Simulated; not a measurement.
# Magnetic order in a calculation of Sr₂FeO₄

Sr₂FeO₄ (space group I4/mmm, No. 139). Collinear spins, LDA+U. Red arrows stand for moments up, blue ones for moments down; the arrows' direction in space is only a way to draw them. Other atoms are drawn small. Thin lines mark a cell that repeats in the calculation.

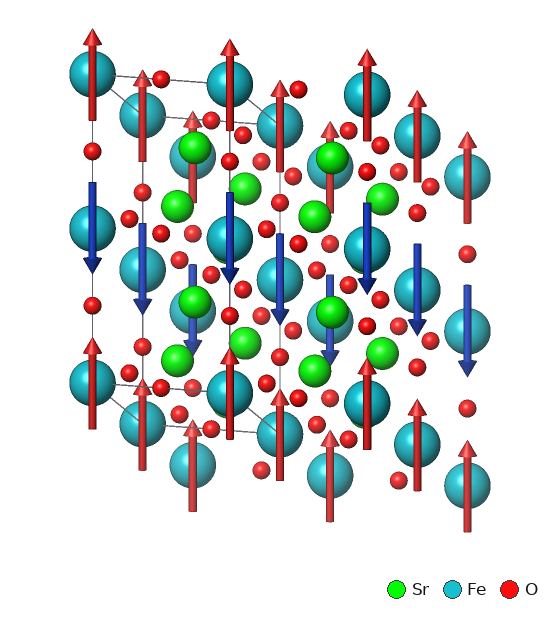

The Fe atoms carry 3.24 μB each, as the program attributes them to the atoms. Counted once each, as many moments point up as down, so the order is antiferromagnetic; the picture shows some atoms more than once. Seen from any one Fe atom, of the 4 Fe at 3.84 Å, 2 are parallel and 2 antiparallel; all four Fe at 5.43 Å are antiparallel; of the 8 Fe at 6.76 Å, 4 are parallel and 4 antiparallel. One run doesn't tell whether another order has a lower energy.

Measured cost: 48 s on 4 threads of AMD EPYC 9R14 (Zen 4), shared host (SCF, LDA+U, spin-polarised, Sr2FeO4, 14 atoms, k-mesh 12×6×12, cutoff 420 eV).
